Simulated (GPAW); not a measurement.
# Optical response of PbI₂

PbI₂, trigonal, space group P3̄m1 (No. 164), with a = 4.555 Å and c = 6.977 Å. The run used PBE in GPAW, with local fields in the random-phase approximation (RPA), on a mesh of 12 × 12 × 12 k-points, with Lorentzian lines of 0.20 eV full width, widened afterwards by a Gaussian of 0.40 eV to dampen the ripples of the k-mesh.

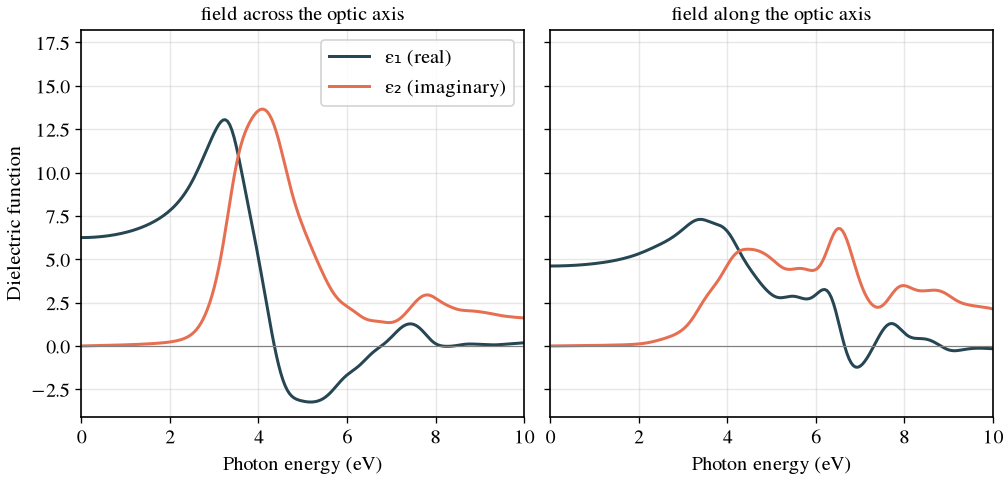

The curve of ε₁ starts from ε∞ = 6.24 with the field across the optic axis, which gives a refractive index of 2.50 for light well below the gap. ε₂ is largest at 4.1 eV, where it reaches 13.7, with a further clear peak at 7.8 eV. ε₁ first turns negative at 4.4 eV. With the field along the optic axis, ε₁ starts from 4.61 (an index of 2.15). ε₂ is largest at 6.5 eV, where it reaches 6.77, with further clear peaks at 4.5 and 8.0 eV. ε₁ first turns negative at 6.6 eV. The smallest vertical gap on the mesh is 2.20 eV.

Weak waves in the curves can still stem from the k-mesh. The attraction between electron and hole is left out; it would move strength to lower energies. PBE as a rule gives too small a gap, while the missing spin–orbit coupling, sizeable for Pb and I, as a rule widens it.

Values given without a source come from calculations.

Wall times in the study that this comes from, which may hold more runs than are used here (GPAW, PBE, PbI2, 3 atoms, cutoff 450 eV), all on 1 thread of Arm Neoverse V2, shared host:

| run | k-mesh | local-field cutoff | wall time |
| --- | --- | --- | --- |
| SCF | 6×6×4 | – | 16 s |
| states at fixed density | 12×12×12 | – | 22 min |
| dielectric function | 12×12×12 | 60 eV | 2.1 min |

Each time is that of one step. Some steps read the files of earlier runs, which need not all be listed here.
